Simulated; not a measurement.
# EuRu₂Ge₂: which moments are parallel?

EuRu₂Ge₂ in the tetragonal space group I4/mmm. Collinear spins, PBEsol+U. Red arrows stand for moments up, blue ones for moments down; the arrows' direction in space is only a way to draw them. Other atoms are drawn small. Thin lines mark a cell that repeats in the calculation.

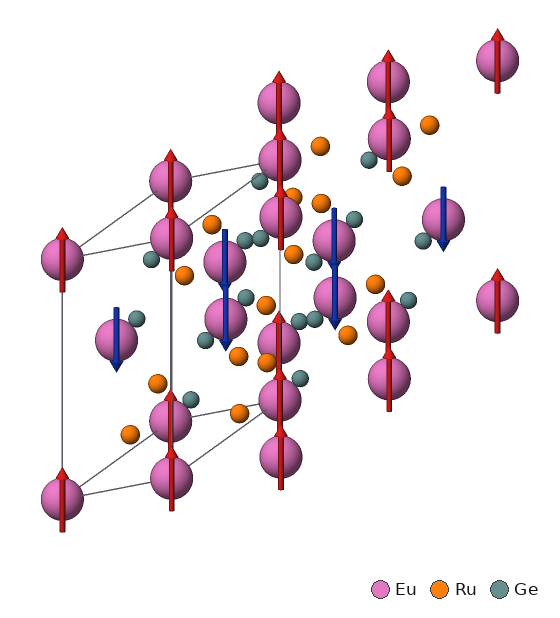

The Eu atoms carry 6.90 μB each, as the program attributes them to the atoms. Counted once each, as many moments point up as down, so the order is antiferromagnetic; the picture shows some atoms more than once. Seen from any one Eu atom, of the 4 Eu at 4.29 Å, 2 are parallel and 2 antiparallel; of the 8 Eu at 5.90 Å, 4 are parallel and 4 antiparallel; all four Eu at 6.07 Å are antiparallel. One run doesn't tell whether another order has a lower energy.

Cost of the run (SCF, PBEsol+U, spin-polarised, EuGe2Ru2, 10 atoms, k-mesh 14×7×14, cutoff 420 eV): 3.6 min of wall time on 4 threads of Arm Neoverse V2, shared host.
